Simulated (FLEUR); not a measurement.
**FeCo (Wairauite): which magnetic order is lowest**

Aim: find out whether FeCo (Wairauite) carries moments, and which collinear order costs least.

Main program and level: FLEUR MaX-R8.1; PBE; all-electron FLAPW, Dirac cores, scalar-relativistic bands.

### Step 1. Starting point

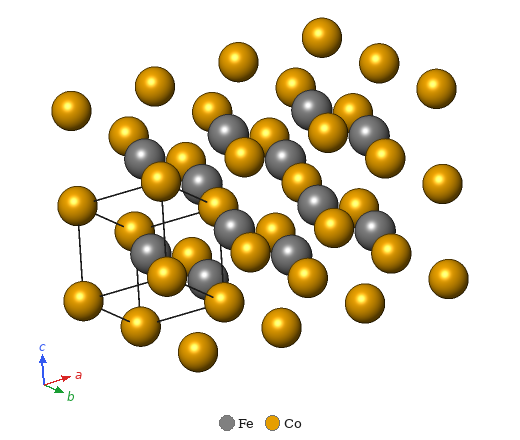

The starting structure, seen from a free direction (iron grey, cobalt orange). 3×2×2 cells are drawn. Some periodic images of atoms are drawn too.

### Step 2. Start 1: ferro ++

The parallel start is the test of whether parallel moments hold.

inpgen writes inp.xml from crystal.txt; cutoffs, mixing, functional, smearing and local orbitals are then set in the file. The k list default-1 (kpts.xml, not shown) is a Γ-centred 10×10×10 mesh; where the ranks do not divide the number of points, some are split in two of half the weight.

File inp.xml:

```
<?xml version="1.0" encoding="UTF-8" standalone="no"?>
<fleurInput fleurInputVersion="0.39">
   <comment>
      FeCo
   </comment>
   <calculationSetup>
      <cutoffs Kmax="3.6" Gmax="10.8" GmaxXC="10.8" numbands="0"/>
      <scfLoop itmax="90" minDistance="0.00002" maxIterBroyd="15" imix="Anderson" alpha="0.05" precondParam="0.0" spinf="2.0" sdNocoIR="T"/>
      <coreElectrons ctail="T" frcor="F" kcrel="0" coretail_lmax="0"/>
      <xcFunctional name="pbe" relativisticCorrections="F"/>
      <magnetism jspins="2"/>
      <soc l_soc="F" theta="0.0" phi="0.0" spav="F"/>
      <expertModes spex="0" secvar="F"/>
      <geometryOptimization l_f="F" forcealpha="1.0" forcemix="BFGS" epsdisp="0.00001" epsforce="0.00001"/>
      <ldaU l_linMix="F" mixParam="0.05" spinf="1.0"/>
   </calculationSetup>
   <cell>
      <bzIntegration valenceElectrons="33.0" mode="hist" fermiSmearingEnergy="0.00110248">
         <kPointListSelection listName="default-1"/>
         <xi:include xmlns:xi="http://www.w3.org/2001/XInclude" href="kpts.xml"> </xi:include>
      </bzIntegration>
      <xi:include xmlns:xi="http://www.w3.org/2001/XInclude" href="sym.xml"> </xi:include>
      <bulkLattice scale="1.0">
         <bravaisMatrix>
            <row-1>    5.3989475379821998     0.0000000000000000     0.0000000000000000</row-1>
            <row-2>    0.0000000000000000     5.3989475379821998     0.0000000000000000</row-2>
            <row-3>    0.0000000000000000     0.0000000000000000     5.3989475379821998</row-3>
         </bravaisMatrix>
      </bulkLattice>
   </cell>
   <atomSpecies>
      <species name="Iron (Fe) 2.801" element="Fe" atomicNumber="26">
         <mtSphere radius="2.28" gridPoints="753" logIncrement="0.016"/>
         <atomicCutoffs lmax="8" lnonsphr="6"/>
         <electronConfig flipSpins="F">
            <coreConfig>(1s1/2) (2s1/2) (2p1/2) (2p3/2)</coreConfig>
            <valenceConfig>(3s1/2) (3p1/2) (3p3/2) (4s1/2) (3d3/2) (3d5/2)</valenceConfig>
            <stateOccupation state="(3d3/2)" spinUp="1.4005" spinDown="0.9995"/>
            <stateOccupation state="(3d5/2)" spinUp="3.0" spinDown="0.6"/>
         </electronConfig>
         <energyParameters s="4" p="4" d="3" f="4"/>
         <lo type="SCLO" l="0" n="3" eDeriv="0"/>
         <lo type="SCLO" l="1" n="3" eDeriv="0"/>
      </species>
      <species name="Cobalt (Co2.000" element="Co" atomicNumber="27">
         <mtSphere radius="2.28" gridPoints="753" logIncrement="0.016"/>
         <atomicCutoffs lmax="8" lnonsphr="6"/>
         <electronConfig flipSpins="F">
            <coreConfig>(1s1/2) (2s1/2) (2p1/2) (2p3/2)</coreConfig>
            <valenceConfig>(3s1/2) (3p1/2) (3p3/2) (4s1/2) (3d3/2) (3d5/2)</valenceConfig>
            <stateOccupation state="(3d3/2)" spinUp="1.5" spinDown="1.3"/>
            <stateOccupation state="(3d5/2)" spinUp="3.0" spinDown="1.2"/>
         </electronConfig>
         <energyParameters s="4" p="4" d="3" f="4"/>
         <lo type="SCLO" l="0" n="3" eDeriv="0"/>
         <lo type="SCLO" l="1" n="3" eDeriv="0"/>
      </species>
   </atomSpecies>
   <atomGroups>
      <atomGroup species="Iron (Fe) 2.801">
         <relPos label="                   1">1.000/2.000 1.000/2.000 1.000/2.000</relPos>
         <force calculate="T" relaxXYZ="TTT"/>
      </atomGroup>
      <atomGroup species="Cobalt (Co2.000">
         <relPos label="                   2">.0000000000 .0000000000 .0000000000</relPos>
         <force calculate="T" relaxXYZ="TTT"/>
      </atomGroup>
   </atomGroups>
   <output dos="F" band="F" slice="F">
      <bandDOS minEnergy="-.5*Htr" maxEnergy="0.5*Htr" sigma="0.015" storeEVData="T"/>
      <plotting iplot="0" polar="F">
         <plot TwoD="T" vec1="  1.0  0.0  0.0" vec2="  0.0  1.0  0.0" vec3="  0.0  0.0  1.0" zero="  0.0  0.0  0.0" file="plot"/>
      </plotting>
      <moessbauerParams electricFieldGradient="F" isomerShift="F" coreHyperfine="F" valenceHyperfine="F"/>
   </output>
</fleurInput>
```

File crystal.txt:

```
FeCo
&input film=F cartesian=F /
2.85700000000  0.00000000000  0.00000000000
0.00000000000  2.85700000000  0.00000000000
0.00000000000  0.00000000000  2.85700000000
1.8897261246
1.0 1.0 1.0

2
26 0.50000000000  0.50000000000  0.50000000000 : 2.801
27 0.00000000000  0.00000000000  0.00000000000 : 2.000

&kpt div1=10 div2=10 div3=10 gamma=T /
```

Command:

```sh
$ OMP_NUM_THREADS=1 inpgen -f crystal.txt > inpgen.log  # inp.xml is then edited as shown
$ OMP_NUM_THREADS=1 mpirun -n 4 fleur_MPI > fleur.log
```

Log:

```text
Welcome to FLEUR        (www.flapw.de)
      MaX-Release 8.1          (www.max-centre.eu)

 ========== k-point set info ==========
 Selected k-point list: default-1
 k-point list type: mesh
 10 x 10 x 10
 Number of k points: 56

 ------------Calculation Setup---------------------------
 Number of MPI-tasks      :            4
 Number of PE/node        :            4
 Number of OMP-threads    :            1
 k-points in parallel     :            4
 pe's per k-point         :            1
 No of k-point loops      :           14
 Eigenvalue solver        :       lapack
 Number of basis functions:          148
 Approximate size of matrices (H+S) per k-point:         0.000 GB
 --------------------------------------------------------
 Iteration:     1   Distance:      15.97951371 me/bohr^3
 Iteration:     2   Distance:      11.94630465 me/bohr^3
 Iteration:     3   Distance:      11.16925763 me/bohr^3
 Iteration:     4   Distance:       8.22626708 me/bohr^3
 Iteration:     5   Distance:       7.00489833 me/bohr^3
 Iteration:     6   Distance:       1.14787973 me/bohr^3
 Iteration:     7   Distance:       1.00622497 me/bohr^3
 Iteration:     8   Distance:       0.34362430 me/bohr^3
 Iteration:     9   Distance:       0.35017765 me/bohr^3
 Iteration:    10   Distance:       0.10719212 me/bohr^3
 Iteration:    11   Distance:       0.16179795 me/bohr^3
 Iteration:    12   Distance:       0.00806922 me/bohr^3
 Iteration:    13   Distance:       0.01431401 me/bohr^3
 Iteration:    14   Distance:       0.00187971 me/bohr^3
 Iteration:    15   Distance:       0.00324607 me/bohr^3
 Iteration:    16   Distance:       0.00308295 me/bohr^3
 Iteration:    17   Distance:       0.00257165 me/bohr^3
 Iteration:    18   Distance:       0.00222599 me/bohr^3
 Iteration:    19   Distance:       0.00031698 me/bohr^3
 Iteration:    20   Distance:       0.00003139 me/bohr^3
 Iteration:    21   Distance:       0.00002064 me/bohr^3
 Iteration:    22   Distance:       0.00000377 me/bohr^3

 ********************************************************************
 Run finished successfully
 Stop message:
   all done
 ********************************************************************

--- out.xml (last complete iteration) ---
<iteration numberForCurrentRun="   22" overallNumber="   22">
         <energyParameters units="Htr">
            <atomicEP atomType="1" spin="1" branch="4s" branchLowest="-2.91" branchHighest="1.89" value="0.1893400763"/>
            <atomicEP atomType="1" spin="1" branch="4p" branchLowest="-1.65" branchHighest="2.47" value="0.3222945193"/>
            <atomicEP atomType="1" spin="1" branch="3d" branchLowest="-9.99" branchHighest="0.37" value="0.2439108605"/>
            <atomicEP atomType="1" spin="1" branch="4f" branchLowest="-9.99" branchHighest="3.52" value="0.6356433619"/>
            <loAtomicEP atomType="1" spin="1" branch="3s" branchLowest="-29.55" branchHighest="-2.91" value="-2.9168871498"/>
            <loAtomicEP atomType="1" spin="1" branch="3p" branchLowest="-25.08" branchHighest="-1.65" value="-1.6689706878"/>
            <atomicEP atomType="2" spin="1" branch="4s" branchLowest="-3.19" branchHighest="1.79" value="0.1996635911"/>
            <atomicEP atomType="2" spin="1" branch="4p" branchLowest="-1.83" branchHighest="2.38" value="0.3378737624"/>
            <atomicEP atomType="2" spin="1" branch="3d" branchLowest="-9.99" branchHighest="0.36" value="0.2512847221"/>
            <atomicEP atomType="2" spin="1" branch="4f" branchLowest="-9.99" branchHighest="3.60" value="0.6559012665"/>
            <loAtomicEP atomType="2" spin="1" branch="3s" branchLowest="-32.44" branchHighest="-3.19" value="-3.1908192790"/>
            <loAtomicEP atomType="2" spin="1" branch="3p" branchLowest="-27.69" branchHighest="-1.83" value="-1.8409203505"/>
            <atomicEP atomType="1" spin="2" branch="4s" branchLowest="-2.79" branchHighest="1.98" value="0.1925791287"/>
            <atomicEP atomType="1" spin="2" branch="4p" branchLowest="-1.53" branchHighest="2.56" value="0.3185868754"/>
            <atomicEP atomType="1" spin="2" branch="3d" branchLowest="-9.99" branchHighest="0.49" value="0.3297159519"/>
            <atomicEP atomType="1" spin="2" branch="4f" branchLowest="-9.99" branchHighest="3.61" value="0.6267191370"/>
            <loAtomicEP atomType="1" spin="2" branch="3s" branchLowest="-29.49" branchHighest="-2.79" value="-2.7953821725"/>
            <loAtomicEP atomType="1" spin="2" branch="3p" branchLowest="-25.04" branchHighest="-1.53" value="-1.5504162196"/>
            <atomicEP atomType="2" spin="2" branch="4s" branchLowest="-3.10" branchHighest="1.84" value="0.1864728864"/>
            <atomicEP atomType="2" spin="2" branch="4p" branchLowest="-1.74" branchHighest="2.43" value="0.3188354216"/>
            <atomicEP atomType="2" spin="2" branch="3d" branchLowest="-9.99" branchHighest="0.44" value="0.3080734534"/>
            <atomicEP atomType="2" spin="2" branch="4f" branchLowest="-9.99" branchHighest="3.65" value="0.6327520641"/>
            <loAtomicEP atomType="2" spin="2" branch="3s" branchLowest="-32.40" branchHighest="-3.10" value="-3.1084759054"/>
            <loAtomicEP atomType="2" spin="2" branch="3p" branchLowest="-27.66" branchHighest="-1.74" value="-1.7608100676"/>
         </energyParameters>
         <bandgap value="0.0008350864" units="eV"/>
         <sumValenceSingleParticleEnergies value="-28.2124522825" units="Htr"/>
         <FermiEnergy value="0.3556575678" units="Htr"/>
         <valenceDensity>
            <mtCharges spin="1">
               <mtCharge atomType="1" total="8.8170595" s="1.1926990" p="3.1709197" d="4.4365420" f="0.0127683"/>
               <mtCharge atomType="2" total="8.9007803" s="1.2058024" p="3.1811650" d="4.4961252" f="0.0132480"/>
            </mtCharges>
            <mtCharges spin="2">
               <mtCharge atomType="1" total="5.9645496" s="1.1851600" p="3.1987574" d="1.5653355" f="0.0124440"/>
               <mtCharge atomType="2" total="7.0822706" s="1.2123776" p="3.2212092" d="2.6371162" f="0.0093338"/>
            </mtCharges>
            <spinDependentCharge spin="1" total="18.7784269" interstitial="1.0605872" mtSpheres="17.7178398"/>
            <spinDependentCharge spin="2" total="14.2215731" interstitial="1.1747529" mtSpheres="13.0468202"/>
            <totalCharge value="33.0000000000"/>
         </valenceDensity>
         <coreStates atomType="     1" atomicNumber=" 26" spin="1" kinEnergy="    574.5858796656" eigValSum="   -361.3645152088" lostElectrons=" 0.000000">
            <state n="1" l="0" j="0.5" energy="-256.5558030825" weight="1.0000000000"/>
            <state n="2" l="0" j="0.5" energy="-29.5483531213" weight="1.0000000000"/>
            <state n="2" l="1" j="0.5" energy="-25.3921808937" weight="1.0000000000"/>
            <state n="2" l="1" j="1.5" energy="-24.9340890556" weight="2.0000000000"/>
         </coreStates>
         <coreStates atomType="     1" atomicNumber=" 26" spin="2" kinEnergy="    575.1365129314" eigValSum="   -361.1895010017" lostElectrons=" 0.000000">
            <state n="1" l="0" j="0.5" energy="-256.5562248917" weight="1.0000000000"/>
            <state n="2" l="0" j="0.5" energy="-29.4946585421" weight="1.0000000000"/>
            <state n="2" l="1" j="0.5" energy="-25.3523873570" weight="1.0000000000"/>
            <state n="2" l="1" j="1.5" energy="-24.8931151055" weight="2.0000000000"/>
         </coreStates>
         <coreStates atomType="     2" atomicNumber=" 27" spin="1" kinEnergy="    624.7364324275" eigValSum="   -393.8922690028" lostElectrons=" 0.000000">
            <state n="1" l="0" j="0.5" energy="-278.3718886743" weight="1.0000000000"/>
            <state n="2" l="0" j="0.5" energy="-32.4389307921" weight="1.0000000000"/>
            <state n="2" l="1" j="0.5" energy="-28.0566996674" weight="1.0000000000"/>
            <state n="2" l="1" j="1.5" energy="-27.5123749345" weight="2.0000000000"/>
         </coreStates>
         <coreStates atomType="     2" atomicNumber=" 27" spin="2" kinEnergy="    625.1278817126" eigValSum="   -393.7655648434" lostElectrons=" 0.000000">
            <state n="1" l="0" j="0.5" energy="-278.3722029633" weight="1.0000000000"/>
            <state n="2" l="0" j="0.5" energy="-32.3999303934" weight="1.0000000000"/>
            <state n="2" l="1" j="0.5" energy="-28.0279686496" weight="1.0000000000"/>
            <state n="2" l="1" j="1.5" energy="-27.4827314185" weight="2.0000000000"/>
         </coreStates>
         <allElectronCharges>
            <spinDependentCharge spin="1" total="28.7784269" interstitial="1.0605872" mtSpheres="27.7178398"/>
            <spinDependentCharge spin="2" total="24.2215731" interstitial="1.1747529" mtSpheres="23.0468202"/>
            <totalCharge value="53.0000000004"/>
         </allElectronCharges>
         <magneticMomentsInMTSpheres units="muBohr">
            <globalMagMoment atomType="1" vec="0.00000   0.00000   2.85251"/>
            <localMagMoment atomType="1" vec="0.00000   0.00000   2.85251"/>
            <globalMagMoment atomType="2" vec="0.00000   0.00000   1.81851"/>
            <localMagMoment atomType="2" vec="0.00000   0.00000   1.81851"/>
         </magneticMomentsInMTSpheres>
         <moessbauerParams unitsHFF="kG" unitsIS="e/bohr^3" unitsEFG="Htr/bohr^2">
         </moessbauerParams>
         <totalEnergy value="    -2666.2834531105" units="Htr">
            <sumOfEigenvalues value="    -1538.4243023393">
               <coreElectrons value="-1510.2118500568"/>
               <valenceElectrons value="-28.2124522825"/>
            </sumOfEigenvalues>
            <densityCoulombPotentialIntegral value="-4092.6263536355"/>
            <densityEffectivePotentialIntegral value="-4242.7834389489"/>
            <chargeDenXCDenIntegral value="-115.6560375715"/>
            <FockExchangeEnergyValence value="0.0000000000"/>
            <FockExchangeEnergyCore value="0.0000000000"/>
            <atomTypeDependentContributions atomType="1">
               <electronNucleiInteractionDifferentMTs value="1519.3294148826"/>
               <MadelungTerm value="-10.9973846339"/>
            </atomTypeDependentContributions>
            <atomTypeDependentContributions atomType="2">
               <electronNucleiInteractionDifferentMTs value="1667.9457780604"/>
               <MadelungTerm value="-10.4007977541"/>
            </atomTypeDependentContributions>
            <tkbTimesEntropy value="0.0001430949"/>
            <freeEnergy value="-2666.2835962054"/>
            <extrapolationTo0K value="-2666.2835246579"/>
         </totalEnergy>
         <densityConvergence units="me/bohr^3">
            <chargeDensity spin="1" distance="0.0000022802"/>
            <chargeDensity spin="2" distance="0.0000028064"/>
            <overallChargeDensity distance="0.0000034543"/>
            <spinDensity distance="0.0000037707"/>
         </densityConvergence>
      </iteration>
```

Wall time 8.2 s (4 MPI ranks of AMD EPYC 9R45, shared host); peak memory 0.21 GiB; 32 s of CPU time.

Spin moment in the muffin-tin sphere by atom:

```csv
atom,spin moment in the muffin-tin sphere (μB)
Fe1,2.85
Co2,1.82
```

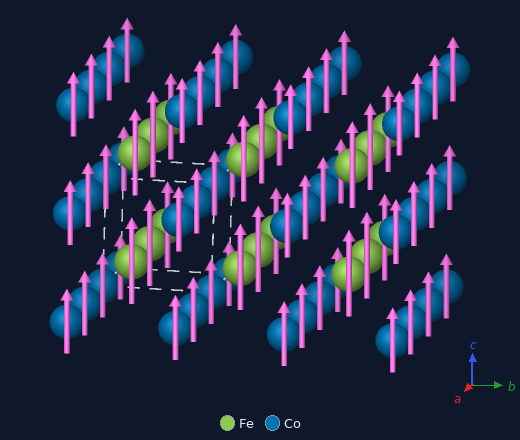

Spin moment in the muffin-tin sphere as arrows, the longest 2.85 μB. Up and down stand for the sign. Arrows give size and sign along the axis of quantisation, drawn up and down the page. 3×3×2 cells are drawn. Some periodic images of atoms are drawn too.

Numbers from this step:

- free energy: -72553.2728 eV
- program's band gap on this mesh (in a metal only a level spacing): 8.35e-4 eV
- magnetization: 4.557 μB
- final state: ferromagnetic

After 22 cycles the largest moment stands at 2.85 μB.

(Part 1 of 4 ends here.)

[Logs and program files are shortened in this print: banners, set-up blocks, solver, clock and traceback lines can be left out without a mark of their own.]

[Logs are printed without paths, hosts, clocks, repeated set-up lines and the standing remarks that a program may print on its own settings, such as how far it seeks lower states.]

[Hosts, paths, dates, database ids (printed as entryN), source tags and the programs' standing remarks are cut or masked in the printed files.]

[Where a cell is said to come from a database of computed structures, the database is the Materials Project.]
